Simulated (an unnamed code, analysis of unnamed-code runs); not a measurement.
# SrCl2 (Fm-3m): V_Cl, q = +1

How does the lattice of SrCl2 (Fm-3m) respond to V_Cl at charge +1, and which states lie at the filling edge? The model is a cell of 48 host atoms with 1 Cl taken out.

Main program and level: unnamed code; plane-wave PAW DFT, LDA; relaxation and single points of a defect supercell at fixed charge in a uniform background.

**1. The starting structure**

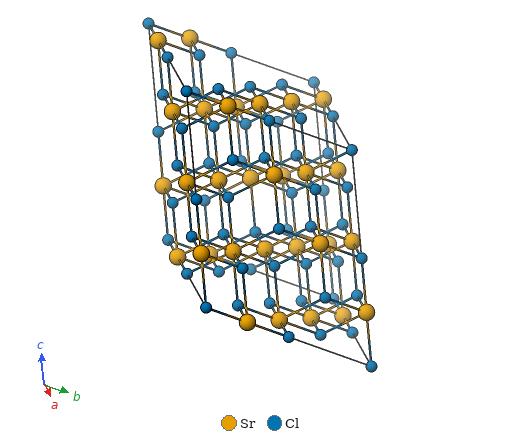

The starting structure, seen slightly off an axis (strontium orange, chlorine blue). Some periodic images of atoms are drawn too.

The cell holds 47 atoms: 16 Sr and 31 Cl. Cell: a = 11.781 Å, b = 11.781 Å, c = 11.781 Å, α = 109.5°, β = 109.5°, γ = 109.5°. It derives from SrCl2 (space group Fm-3m). Nearest the centre at fractional (0.500, 0.500, 0.250): Sr7 at 2.95 Å, Sr10 at 2.95 Å, Sr16 at 2.95 Å, Sr11 at 2.95 Å, Cl41 at 3.40 Å, Cl43 at 3.40 Å, Cl37 at 3.40 Å, Cl38 at 3.40 Å. The cell carries charge +1.

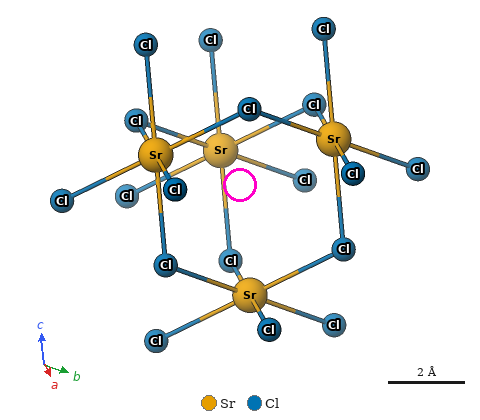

The atoms within 5 Å of the centre. A ring marks the centre wherever it is empty.

The host's dielectric constants go in as inputs: 3.02 for the electrons alone, 7.80 with the ions, from a response run on this crystal (DFPT, PBEsol) at that run's own cell.

The cell's shortest repeat is 11.8 Å.

**2. Relaxation, LDA**

Each atom starts 0.05 Å or so off its site in a random direction: a symmetric start keeps its symmetry, and would miss off-centre moves and Jahn–Teller distortions. Forces are taken at the zone centre alone. The cell holds 1 electron fewer than the neutral one, with a uniform background that keeps it neutral on the whole.

File qp1.relax_smeared/input.yaml:

```yaml
crystal:
  lattice:
    - [-6.80191776, 6.80191776, 6.80191776]
    - [6.80191776, -6.80191776, 6.80191776]
    - [6.80191776, 6.80191776, -6.80191776]
  atoms:
    - { symbol: Sr, position: [0.0, 0.0, 0.0] }
    - { symbol: Sr, position: [0.0, 0.25, 0.75] }
    - { symbol: Sr, position: [0.0, 0.5, 0.5] }
    - { symbol: Sr, position: [0.0, 0.75, 0.25] }
    - { symbol: Sr, position: [0.25, 0.0, 0.75] }
    - { symbol: Sr, position: [0.25, 0.25, 0.5] }
    - { symbol: Sr, position: [0.25, 0.5, 0.25] }
    - { symbol: Sr, position: [0.25, 0.75, 0.0] }
    - { symbol: Sr, position: [0.5, 0.0, 0.5] }
    - { symbol: Sr, position: [0.5, 0.25, 0.25] }
    - { symbol: Sr, position: [0.5, 0.5, 0.0] }
    - { symbol: Sr, position: [0.5, 0.75, 0.75] }
    - { symbol: Sr, position: [0.75, 0.0, 0.25] }
    - { symbol: Sr, position: [0.75, 0.25, 0.0] }
    - { symbol: Sr, position: [0.75, 0.5, 0.75] }
    - { symbol: Sr, position: [0.75, 0.75, 0.5] }
    - { symbol: Cl, position: [0.0, 0.0, 0.25] }
    - { symbol: Cl, position: [0.0, 0.25, 0.0] }
    - { symbol: Cl, position: [0.0, 0.5, 0.75] }
    - { symbol: Cl, position: [0.0, 0.75, 0.5] }
    - { symbol: Cl, position: [0.25, 0.0, 0.0] }
    - { symbol: Cl, position: [0.25, 0.25, 0.75] }
    - { symbol: Cl, position: [0.25, 0.5, 0.5] }
    - { symbol: Cl, position: [0.25, 0.75, 0.25] }
    - { symbol: Cl, position: [0.5, 0.0, 0.75] }
    - { symbol: Cl, position: [0.5, 0.25, 0.5] }
    - { symbol: Cl, position: [0.5, 0.5, 0.25] }
    - { symbol: Cl, position: [0.5, 0.75, 0.0] }
    - { symbol: Cl, position: [0.75, 0.0, 0.5] }
    - { symbol: Cl, position: [0.75, 0.25, 0.25] }
    - { symbol: Cl, position: [0.75, 0.5, 0.0] }
    - { symbol: Cl, position: [0.75, 0.75, 0.75] }
    - { symbol: Cl, position: [0.0, 0.0, 0.75] }
    - { symbol: Cl, position: [0.0, 0.25, 0.5] }
    - { symbol: Cl, position: [0.0, 0.5, 0.25] }
    - { symbol: Cl, position: [0.0, 0.75, 0.0] }
    - { symbol: Cl, position: [0.25, 0.0, 0.5] }
    - { symbol: Cl, position: [0.25, 0.25, 0.25] }
    - { symbol: Cl, position: [0.25, 0.5, 0.0] }
    - { symbol: Cl, position: [0.25, 0.75, 0.75] }
    - { symbol: Cl, position: [0.5, 0.0, 0.25] }
    - { symbol: Cl, position: [0.5, 0.25, 0.0] }
    - { symbol: Cl, position: [0.5, 0.5, 0.75] }
    - { symbol: Cl, position: [0.5, 0.75, 0.5] }
    - { symbol: Cl, position: [0.75, 0.0, 0.0] }
    - { symbol: Cl, position: [0.75, 0.25, 0.75] }
    - { symbol: Cl, position: [0.75, 0.5, 0.5] }
    - { symbol: Cl, position: [0.75, 0.75, 0.25] }
  supercell: [1, 1, 1]
  defects: [{ vacancy: 26 }]
total_charge: 1
basis:
  ecutwfc: 420
  xc_grid: 2
hamiltonian:
  xc: lda
kpoints:
  mp_grid: { grid: [1, 1, 1] }
scf:
  occupations: { method: fermi_dirac, width: 0.01 }
  max_iter: 100
output:
  forces: true
  charged_corrections: { epsilon: 3.02, static_epsilon: 7.8 }
relax:
  f_tol: 0.01
  max_steps: 80
  random_displacement: { amplitude: 0.05, seed: 7 }
checkpoint:
  write: "../qp1.relax_smeared.run"
  compress: false
  write_wavefunctions: true
  write_every: 100000
```

Run with:

```console
> dft run input.yaml --threads 4 --pin off --max-ram 7536MiB --backend cpu --events-out ev --progress --plain --runs-dir out
```

Numbers of over 12 decimals in the logs are rounded to 6 here.

What it wrote:

```text
[... repeated set-up lines and file paths are left out, and long positions are rounded to six places ...]
Engine: dft, x86_64-unknown-linux-gnu
Pseudopotentials: kind: paw
Pseudopotential: Sr, paw, valence charge 10, recommended cutoff 420 eV (normal), Sr.paw
Pseudopotential: Cl, paw, valence charge 7, recommended cutoff 420 eV (normal), Cl.paw
Functional definition: SPW92
  exchange = slater_x
  correlation = pw_c
Crystal: 47 atoms, lattice volume = 1258.792 Å³
Basis set: ecut = 420 eV, 24643 PW (Γ), exchange–correlation on 160×160×160 points (8 copies of the dense FFT grid, shifted against one another)
Bands: 235, of which v1, the nominal top of the filled ones, is band 188 counted from 1 (187 counted from 0)
Symmetry: 1 space group operations
k-points: 1
Non-local potential: Sr, projectors of the file, l = 0: 3, l = 1: 2, l = 2: 2
Non-local potential: Cl, projectors of the file, l = 0: 2, l = 1: 2, l = 2: 2
PAW form: soft (Blöchl's): semilocal exchange-correlation on the pseudo side does not see the compensation charge
PAW frozen core: Sr, regenerated for the run's functional, and the local potential with it (the file was generated under x = pbe(κ = 0.804, μ = 0.219515), c = pbe(β = 0.066725))
PAW frozen core: Cl, regenerated for the run's functional, and the local potential with it (the file was generated under x = pbe(κ = 0.804, μ = 0.219515), c = pbe(β = 0.066725))
PAW one-centre angular grid: Sr, 110 points (default); XC on 64 Gauss nodes
PAW one-centre angular grid: Cl, 110 points (default); XC on 64 Gauss nodes
Initial density: superposition of atomic densities (neutral atoms scaled as one to the charged cell's electrons: chi_scale 0, normalization atom), corrected by the library's trained network
Initial wavefunctions: pseudopotential atomic-orbital guess
Functional: x = slater, c = lda
SCF iter   1: F=—  HF=-87599.701047 eV  |F-HF|=—  |Δ(HF+E_count)|=         —  Δρ=6.02e-3  dr2=5.37e-1  ethr=1.77e-3  ⟨swp⟩=15.0  Hψ=1491  notcnv=0
preconditioner: auto → Resta (q_TF=auto, 2.231 Å⁻¹)  ε∞=3.1  [insulator: Δε(μ)=3.441 eV  Ē_g=13.535 eV  σ=0.010 eV  W_gap=1.00  n_scr=224 (ndim 8)  ℏωp=19.4 eV  f_vac=0.079  D(μ)=0.00/eV (n_scr^D=0)  ε∞_Penn≈3.1]
SCF iter   2: F=—  HF=-87599.583264 eV  |F-HF|=—  |Δ(HF+E_count)|=   1.18e-1  Δρ=3.10e-3  dr2=1.50e-1  ethr=1.43e-4  ⟨swp⟩=3.0  Hψ=370  notcnv=0  defer=43
SCF iter   3: F=—  HF=-87599.545596 eV  |F-HF|=—  |Δ(HF+E_count)|=   3.77e-2  Δρ=5.31e-4  dr2=9.29e-3  ethr=3.99e-5  ⟨swp⟩=4.0  Hψ=375  notcnv=0  defer=43
SCF iter   4: F=—  HF=-87599.546821 eV  |F-HF|=—  |Δ(HF+E_count)|=   1.23e-3  Δρ=1.66e-4  dr2=8.94e-4  ethr=2.47e-6  ⟨swp⟩=3.0  Hψ=367  notcnv=0  defer=43
SCF iter   5: F=—  HF=-87599.548942 eV  |F-HF|=—  |Δ(HF+E_count)|=   2.12e-3  Δρ=5.13e-5  dr2=8.27e-5  ethr=2.38e-7  ⟨swp⟩=3.0  Hψ=407  notcnv=0  defer=43
SCF iter   6: F=—  HF=-87599.549006 eV  |F-HF|=—  |Δ(HF+E_count)|=   6.40e-5  Δρ=1.73e-5  dr2=5.10e-6  ethr=2.20e-8  ⟨swp⟩=2.0  Hψ=365  notcnv=0  defer=43
SCF iter   7: F=-87599.549006 eV  HF=-87599.549006 eV  |F-HF|=6.48e-8  |Δ(HF+E_count)|=   8.69e-8  Δρ=4.30e-6  dr2=3.08e-7  ethr=6.65e-10  ⟨swp⟩=4.0  Hψ=803  notcnv=0
SCF 1 converged in 7 iterations: F = -87599.549006 eV  dr2 = 3.08e-7
  greatest PAW one-centre occupation: 0.986 electrons in one spin orbital (limit 2), on the Sr atom at site 13 (counted from 0), in its partial waves of l = 0
relax step   1: F+E_penalty+E_count = -87599.54900587 eV  Δ(F+E_penalty+E_count) = +0.000e0 eV  max|allowed force component| = 8.419e-1 eV/Å  Δτ_max = 0.0000 Å  (7 SCF iters, dr2 threshold 2.50e-6 eV, accepted)
[... the SCF cycles and remarks between the steps are left out from here to the last step ...]
relax step   2: F+E_penalty+E_count = -87600.42016442 eV  Δ(F+E_penalty+E_count) = -8.712e-1 eV  max|allowed force component| = 3.016e-1 eV/Å  Δτ_max = 0.1949 Å  (6 SCF iters, dr2 threshold 4.43e-5 eV, accepted)
relax step   3: F+E_penalty+E_count = -87600.70797190 eV  Δ(F+E_penalty+E_count) = -2.878e-1 eV  max|allowed force component| = 5.377e-2 eV/Å  Δτ_max = 0.1732 Å  (6 SCF iters, dr2 threshold 5.68e-6 eV, accepted)
relax step   4: F+E_penalty+E_count = -87600.71509094 eV  Δ(F+E_penalty+E_count) = -7.119e-3 eV  max|allowed force component| = 4.257e-3 eV/Å  Δτ_max = 0.0335 Å  (6 SCF iters, dr2 threshold 1.81e-7 eV, accepted)
iter 1 solved again at ethr=1.58e-11 eV; its pass at ethr=3.10e-3 eV (dr2=5.94e-8 eV) is discarded
SCF iter   1: F=—  HF=-87600.715091 eV  |F-HF|=—  |Δ(HF+E_count)|=         —  Δρ=1.45e-6  dr2=5.88e-8  ethr=1.58e-11  ⟨swp⟩=1.0  Hψ=655  notcnv=0  defer=43
SCF iter   2: F=-87600.715091 eV  HF=-87600.715091 eV  |F-HF|=1.27e-8  |Δ(HF+E_count)|=   5.76e-9  Δρ=6.80e-7  dr2=1.79e-8  ethr=1.56e-11  ⟨swp⟩=3.0  Hψ=599  notcnv=0
SCF 5 converged in 2 iterations: F = -87600.715091 eV  dr2 = 1.79e-8
relax step   5: F+E_penalty+E_count = -87600.71509095 eV  Δ(F+E_penalty+E_count) = -1.509e-8 eV  max|allowed force component| = 4.290e-3 eV/Å  Δτ_max = 0.0000 Å  (2 SCF iters, accepted)
NSCF: frozen V_eff on 1 k-points
the band table was solved once a step of the walk had ended and its energy, with any forces and stress, was formed, with the checks that follow a solve (1160 applications of the Hamiltonian). They found nothing against the state; [...]
SCF converged after 2 iterations
Free energy (F): -87600.715091 eV
Harris-Foulkes:  -87600.715091 eV  (|F-HF|=1.27e-8)
Internal energy: -87600.715091 eV  (E = F + TS)
E sigma→0 (E₀):  -87600.715091 eV
Fermi energy:    5.847899 eV
--- Per-component energies (eV) ---
  E_band       = -2211.411659
  E_kinetic    = 8943.357768
  E_local      = -18515.792891  (includes V_loc(G=0)·N_el)
  E_nonlocal   = 4232.631520
  E_hartree    = 5070.739698
  E_xc         = -6042.571742
  E_vxc        = -6372.439239  (∫ρ·V_xc dr)
  E_paw        = -60937.906048  (= ΣΔE_a)
  E_vpaw       = -640.654973  (= ΣTr[D̂ρ^β])
  E_aug_tail   = 0.003051  (compensation charges beyond the density's cutoff)
  E_ewald      = -20361.787857
  E_core_change = 10.611411  (= ΣΔE_core)
  E_smearing   = -0.000000  (= −TS)
  E_closure    = -0.000000  (closes the sum)
  E_deformation_potential = 12.261371  (in the stress; not in F)
  Σ components = -87600.715091   (vs F -87600.715091, Δ=0.00e0)
--- Forces (eV/Å), atoms counted from 1 ---
  atom   1  Sr     0.00048190     0.00089350    -0.00038827
  atom   2  Sr     0.00055827    -0.00035715     0.00091784
  [... 4 atoms left out ...]
  atom   7  Sr     0.00395964    -0.00411052    -0.00393315
  [... 2 atoms left out ...]
  atom  10  Sr    -0.00371091     0.00410893    -0.00398904
  atom  11  Sr    -0.00406820    -0.00428981     0.00421155
  [... 4 atoms left out ...]
  atom  16  Sr     0.00393523     0.00398138     0.00387590
  [... 20 atoms left out ...]
  atom  37  Cl     0.00012069    -0.00007965     0.00139004
  atom  38  Cl    -0.00012862     0.00157129    -0.00023924
  [... 2 atoms left out ...]
  atom  41  Cl     0.00210792    -0.00032023    -0.00018447
  [... 1 atom left out ...]
  atom  43  Cl    -0.00183635    -0.00004498     0.00003275
  [... 2 atoms left out ...]
  atom  46  Cl     0.00019978    -0.00116545     0.00007561
  atom  47  Cl    -0.00009783    -0.00014955    -0.00227085
  max |Σ_I F_I| component: 3.80e-6 eV/Å
--- Charged-cell corrections in eV (Makov–Payne, q = +1.000 e, ε = 7.800) ---
  F (periodic)     = -87600.715091  (uncorrected; the corrections below are reported, never added to it)
  E_corr1          = +0.246931  (monopole, q²α_M/2εL)
  F Makov-Payne    = -87600.468160  (F + E_corr1; no measured alignment; for a localised charge, not one spread in a band: unchecked)
  no potential alignment in this run, which stands beside a crystal: run the host's input off dft write-host-input, and read the two finished runs by dft place-levels (neither reads a slab, a wire or a sheet, whose cell leaves a vacuum)
--- Band table (eV) ---
  k-point 0: bands = ["-29.0257", "-29.0212", "-29.0212", "-29.0211", [... 227 left out ...] "10.7666", "10.7668", "10.7672", "10.7814"]
--- Relaxed structure (5 steps of the walk, 5 accepted, 0 SCFs on fresh bases) ---
  F+E_penalty+E_count = -87600.71509095 eV   max|allowed force component| = 4.290e-3 eV/Å
  atoms:
    - { symbol: Sr, position: [0.004072, 0.004897, 0.005269] }
    - { symbol: Sr, position: [0.004078, 0.255574, 0.754621] }
    [... 4 atoms left out ...]
    - { symbol: Sr, position: [0.226942, 0.499978, 0.249697] }
    [... 2 atoms left out ...]
    - { symbol: Sr, position: [0.499152, 0.227718, 0.249652] }
    - { symbol: Sr, position: [0.499183, 0.499974, -0.022493] }
    [... 4 atoms left out ...]
    - { symbol: Sr, position: [0.771372, 0.772195, 0.521890] }
    [... 20 atoms left out ...]
    - { symbol: Cl, position: [0.268712, 0.269510, 0.249680] }
    - { symbol: Cl, position: [0.268701, 0.499998, 0.019234] }
    [... 2 atoms left out ...]
    - { symbol: Cl, position: [0.499196, 0.269465, 0.019191] }
    [... 1 atom left out ...]
    - { symbol: Cl, position: [0.499159, 0.730458, 0.480162] }
    [... 2 atoms left out ...]
    - { symbol: Cl, position: [0.729597, 0.499955, 0.480097] }
    - { symbol: Cl, position: [0.729696, 0.730502, 0.249702] }
```

The job ended after 29 s (4 threads of Intel Xeon Platinum 8488C (Sapphire Rapids), shared host; peak memory 1.3 GiB; 92 s of CPU time).

The steps of the relaxation:

| step | energy less that of the first step (eV) | largest force component (eV/Å) |
| --- | --- | --- |
| 1 | 0.0000 | 0.8419 |
| 2 | -0.8712 | 0.3016 |
| 3 | -1.1590 | 0.0538 |
| 4 | -1.1661 | 0.0043 |
| 5 | -1.1661 | 0.0043 |

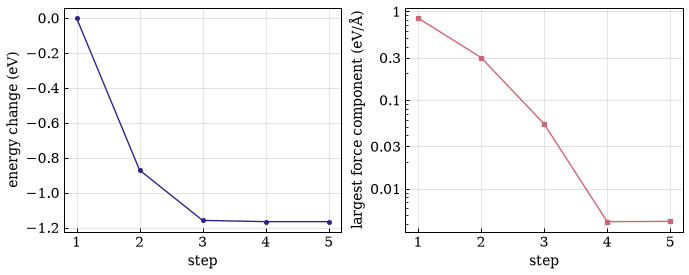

Energy and largest force along the relaxation.

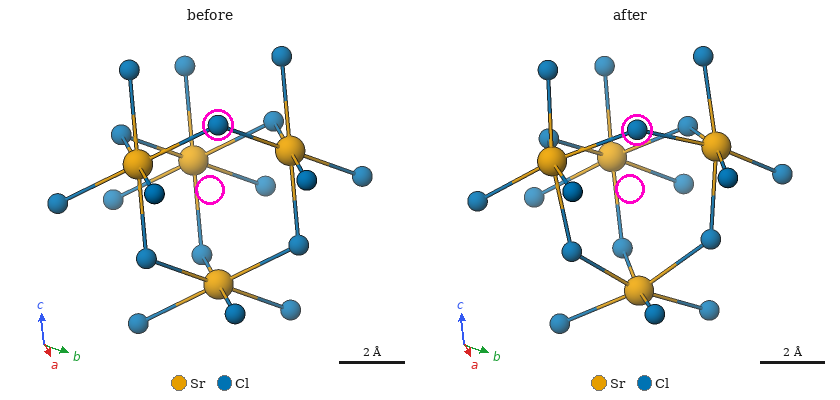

Before and after: the atoms that start within 5 Å of the centre. Cl46, which moves most, is ringed if it is among them. A ring with no atom in it marks the empty centre.

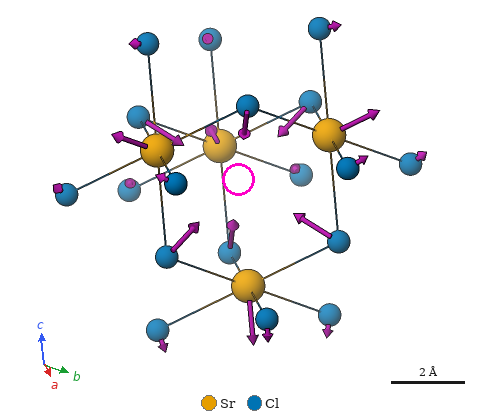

Displacements in the relaxation from the typed sites near the centre, exaggerated, the mean shift taken out; the longest in the cell stands for 0.27 Å. A ring marks the centre wherever it is empty.

The atoms that moved most (Å, from the sites as typed, ahead of the random displacement, the mean shift of all atoms taken out):

| atom | dx | dy | dz | length |
| --- | --- | --- | --- | --- |
| Cl46 | 0.000 | -0.266 | 0.000 | 0.266 |
| Cl37 | 0.000 | 0.000 | 0.266 | 0.266 |
| Cl38 | 0.000 | 0.266 | 0.000 | 0.266 |
| Cl43 | -0.265 | 0.000 | 0.000 | 0.265 |
| Cl41 | 0.265 | 0.000 | 0.000 | 0.265 |
| Cl47 | 0.000 | 0.000 | -0.265 | 0.265 |
| Sr10 | -0.152 | 0.151 | -0.151 | 0.262 |
| Sr7 | 0.151 | -0.151 | -0.151 | 0.262 |

The largest force component ends at 0.0043 eV/Å, within the tolerance of 0.01 eV/Å. The energy fell by 1.17 eV, counted from the randomly displaced start.

Neighbours of the ideal centre at the end:

| atom | distance (Å) |
| --- | --- |
| Cl46 | 3.127 |
| Cl47 | 3.132 |
| Cl41 | 3.133 |
| Cl37 | 3.139 |
| Cl43 | 3.139 |
| Cl38 | 3.143 |
| Sr16 | 3.202 |
| Sr10 | 3.203 |
| Sr11 | 3.207 |
| Sr7 | 3.216 |

[end of part 1 of 2]

[Logs are printed without paths, hosts, clocks, repeated set-up lines and the standing remarks that a program may print on its own settings, such as how far it seeks lower states.]

[Hosts, paths, dates, database ids (printed as entryN), source tags and the programs' standing remarks are cut or masked in the printed files.]

[A defect's name tells the site on which it was built; relaxed atoms can leave that site.]

[For some hosts the program warned that the k-mesh of the response run may be too coarse for force constants and the static dielectric constant; such warnings are not shown here.]
